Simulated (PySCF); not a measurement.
**SiH3Cl (chlorosilane) at revPBE/aug-cc-pVDZ**

Aim: the energy change on altering one bond length of SiH3Cl (chlorosilane) at revPBE/aug-cc-pVDZ, from 2 runs. Input form: a Python script.

The results are computed with PySCF 2.14.0.

3 further runs of the same task are left out: 3 set aside as unsound or not needed. Runs told in other sessions of the task aren't counted.

**What was measured.**

From NIST CCCBDB, for the gas: dipole moment 1.31 D.

The runs below are set against these values where they give the same quantity.

## 1. The molecule

SiH3Cl has 5 atoms, charge 0, and is taken as a singlet. SMILES: `[SiH3]Cl`. Geometry: relaxed at PBE0-D4/def2-TZVP.

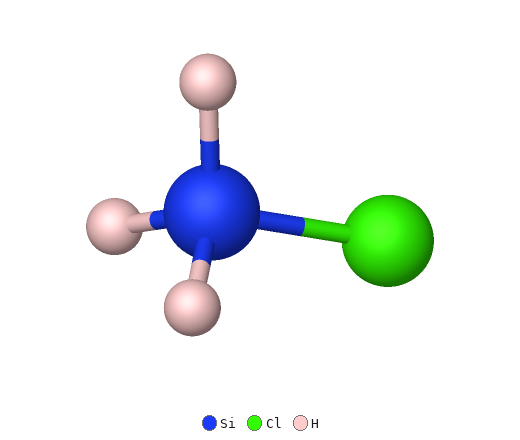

Viewed from a chosen angle; silicon blue, chlorine green, hydrogen pink.

## 2. The energy at revPBE/aug-cc-pVDZ

calc.py

```python
# [SiH3]Cl
from pyscf import gto, dft

mol = gto.M(
    atom='''
Si    -0.112000     0.018600    -0.030900
Cl     1.838300    -0.513500     0.329900
H     -0.950900    -0.488300     1.079100
H     -0.534700    -0.585700    -1.314900
H     -0.190800     1.495400    -0.104700
''',
    max_memory=1860,
    charge=0,
    verbose=3,
    basis='aug-cc-pvdz',
)

myscf = dft.RKS(mol, xc='revpbe')
myscf.conv_tol = 1e-10
myscf.grids.level = 5
myscf.kernel()
if not myscf.converged:
    myscf = myscf.newton().run(myscf.mo_coeff, myscf.mo_occ)

etot = myscf.e_tot
print(f'total energy: {etot:.8f} hartree')
```

The run is started by

```
$ OMP_NUM_THREADS=1 python calc.py
```

The program printed:

```text
converged SCF energy = -751.385610065165
total energy: -751.38561007 hartree
```

Wall time 7.8 s (1 thread of Arm Neoverse V2, shared host); peak memory 0.39 GiB.

## 3. The distorted shape, same level

job.py

```python
from pyscf import gto, dft

mol = gto.Mole()
mol.atom = '''
Si    -0.017442    -1.753530     0.057658
Cl     1.932858    -2.285630     0.418458
H     -0.856342    -2.260430     1.167658
H     -0.440142    -2.357830    -1.226342
H     -0.190800     1.495400    -0.104700
'''
mol.verbose = 4
mol.max_memory = 1860
mol.charge = 0
mol.basis = 'aug-cc-pvdz'
mol.build()

mf = dft.RKS(mol, xc='revpbe')
mf.grids.level = 5
mf.conv_tol = 1e-10
mf.kernel()
if not mf.converged:
    mf = mf.newton().run(mf.mo_coeff, mf.mo_occ)

e_tot = mf.e_tot
print(f'total energy: {e_tot:.8f} hartree')
```

The run is started by

```
$ OMP_NUM_THREADS=1 python job.py
```

The program printed:

```text
PySCF version 2.14.0

[INPUT] num. atoms = 5
[INPUT] num. electrons = 34
[INPUT] charge = 0
[INPUT] spin (= nelec alpha-beta = 2S) = 0
[INPUT] symmetry False subgroup None
[INPUT] Mole.unit = angstrom
[INPUT] Symbol           X                Y                Z      unit          X                Y                Z       unit  Magmom
[INPUT]  1 Si    -0.017442000000  -1.753530000000   0.057658000000 AA   -0.032960603065  -3.313691451209   0.108957828890 Bohr   0.0
[INPUT]  2 Cl     1.932858000000  -2.285630000000   0.418458000000 AA    3.652572257675  -4.319214722090   0.790771014633 Bohr   0.0
[INPUT]  3 H     -0.856342000000  -2.260430000000   1.167658000000 AA   -1.618251848962  -4.271593623751   2.206553827157 Bohr   0.0
[INPUT]  4 H     -0.440142000000  -2.357830000000  -1.226342000000 AA   -0.831747835918  -4.455652948283  -2.317450515051 Bohr   0.0
[INPUT]  5 H     -0.190800000000   1.495400000000  -0.104700000000 AA   -0.360559744567   2.825896446675  -0.197854325242 Bohr   0.0

nuclear repulsion = 82.3809961834155
number of shells = 31
number of NR pGTOs = 133
number of NR cGTOs = 81
basis = aug-cc-pvdz
ecp = {}

******** <class 'pyscf.dft.rks.RKS'> ********
method = RKS
initial guess = minao
damping factor = 0
level_shift factor = 0
DIIS = <class 'pyscf.scf.diis.CDIIS'>
diis_start_cycle = 1
diis_space = 8
diis_damp = 0
SCF conv_tol = 1e-10
SCF conv_tol_grad = None
SCF max_cycles = 50
direct_scf = True
direct_scf_tol = 1e-13
XC library pyscf.dft.libxc version 7.0.0
    S. Lehtola, C. Steigemann, M. J.T. Oliveira, and M. A.L. Marques.,  SoftwareX 7, 1–5 (2018)
XC functionals = revpbe
    Y. Zhang and W. Yang.,  Phys. Rev. Lett. 80, 890 (1998)
    J. P. Perdew, K. Burke, and M. Ernzerhof.,  Phys. Rev. Lett. 77, 3865 (1996)
    J. P. Perdew, K. Burke, and M. Ernzerhof.,  Phys. Rev. Lett. 78, 1396 (1997)
radial grids:
    Treutler-Ahlrichs [JCP 102, 346 (1995); DOI:10.1063/1.469408] (M4) radial grids

becke partition: Becke, JCP 88, 2547 (1988); DOI:10.1063/1.454033
pruning grids: <function nwchem_prune>
grids dens level: 5
symmetrized grids: False
atomic radii adjust function: <function treutler_atomic_radii_adjust>
small_rho_cutoff = 0
Set gradient conv threshold to 1e-05
Initial guess from minao.
tot grids = 157224
init E= -751.219586417425
  HOMO = -0.217212753736569  LUMO = -0.162156652016891  gap/eV = 1.49815
cycle= 1 E= -751.186065244496  delta_E= 0.0335  |g|= 0.317  |ddm|= 1.73
  HOMO = -0.254121080202887  LUMO = -0.105120800339369  gap/eV = 4.05450
cycle= 2 E= -750.806807752834  delta_E= 0.379  |g|= 0.652  |ddm|=  1.7
  HOMO = -0.209466008833832  LUMO = -0.151811052039579  gap/eV = 1.56887
cycle= 3 E= -751.209705195917  delta_E= -0.403  |g|= 0.201  |ddm|= 1.63
  HOMO = -0.204071079364035  LUMO = -0.153408570691744  gap/eV = 1.37860
cycle= 4 E= -751.194116421663  delta_E= 0.0156  |g|= 0.224  |ddm|= 0.723
  HOMO = -0.224665365882132  LUMO = -0.17055227905118  gap/eV = 1.47249
cycle= 5 E= -751.21482830629  delta_E= -0.0207  |g|= 0.168  |ddm|= 0.69
  HOMO = -0.218164800470346  LUMO = -0.170027114905245  gap/eV = 1.30989
cycle= 6 E= -751.239664169502  delta_E= -0.0248  |g|= 0.0121  |ddm|= 0.285
  HOMO = -0.218132040454674  LUMO = -0.170399105143631  gap/eV = 1.29888
cycle= 7 E= -751.23978123242  delta_E= -0.000117  |g|= 0.00292  |ddm|= 0.0269
  HOMO = -0.217930745640438  LUMO = -0.170229770753368  gap/eV = 1.29801
cycle= 8 E= -751.239785040293  delta_E= -3.81e-06  |g|= 0.000704  |ddm|= 0.00573
  HOMO = -0.217986771309601  LUMO = -0.170284599082102  gap/eV = 1.29804
cycle= 9 E= -751.239785057464  delta_E= -1.72e-08  |g|= 0.000534  |ddm|= 0.00114
  HOMO = -0.217962978115929  LUMO = -0.170266124850561  gap/eV = 1.29790
cycle= 10 E= -751.239785213314  delta_E= -1.56e-07  |g|= 0.000261  |ddm|= 0.000464
  HOMO = -0.217961858036443  LUMO = -0.170267053374814  gap/eV = 1.29784
cycle= 11 E= -751.239785247329  delta_E= -3.4e-08  |g|= 0.000156  |ddm|= 0.000193
  HOMO = -0.217959642445526  LUMO = -0.170265859514387  gap/eV = 1.29781
cycle= 12 E= -751.239785259779  delta_E= -1.24e-08  |g|= 9.42e-05  |ddm|= 0.000109
  HOMO = -0.217957943601285  LUMO = -0.17026515239993  gap/eV = 1.29779
cycle= 13 E= -751.239785265849  delta_E= -6.07e-09  |g|= 3.42e-05  |ddm|= 0.000102
  HOMO = -0.217956646585886  LUMO = -0.17026433158138  gap/eV = 1.29777
cycle= 14 E= -751.239785266766  delta_E= -9.17e-10  |g|= 4.28e-07  |ddm|= 5.58e-05
  HOMO = -0.217956770916262  LUMO = -0.170264447565012  gap/eV = 1.29777
cycle= 15 E= -751.23978526676  delta_E= 6.48e-12  |g|= 3.77e-07  |ddm|= 9.97e-07
  HOMO = -0.217956636720348  LUMO = -0.170264367677599  gap/eV = 1.29777
Extra cycle  E= -751.239785266748  delta_E= 1.17e-11  |g|= 3.31e-06  |ddm|= 6.08e-06
converged SCF energy = -751.239785266748
total energy: -751.23978527 hartree
```

Run time: 11 s. Hardware: 1 thread of Arm Neoverse V2, shared host; peak memory 0.39 GiB.

## 4. Results

At revPBE/aug-cc-pVDZ:

| quantity | value |
| --- | --- |
| first shape: total energy | -751.38561 Eh |
| first shape: dipole moment | 1.29 D |
| first shape: HOMO energy | -7.64 eV |
| first shape: LUMO energy | -1.12 eV |
| first shape: HOMO–LUMO gap | 6.52 eV |
| distorted shape: total energy | -751.23979 Eh |
| distorted shape: dipole moment | 2.30 D |
| distorted shape: HOMO energy | -5.93 eV |
| distorted shape: LUMO energy | -4.63 eV |
| distorted shape: HOMO–LUMO gap | 1.30 eV |
| energy change with the Si1–H5 bond stretched from 1.481 to 3.258 Å | 3.968 eV |

**Reading.** One bond (distorted shape) is far stretched, which a spin-restricted single reference describes badly; a broken-symmetry solution may lie lower. With the Si1–H5 bond stretched from 1.481 to 3.258 Å the energy rises by 3.97 eV (92 kcal/mol). The first shape isn't relaxed at this level, so the change isn't measured from a minimum. A restricted reference can't describe the breaking bond well at this length. Mulliken charges (first shape) run from -0.36 on Cl2 to +0.23 on H4; in a basis this large or diffuse they mean little. Experiment gives 1.31 D for the dipole moment (NIST CCCBDB), so the computed value is 0.02 D (1.6 %) too low.
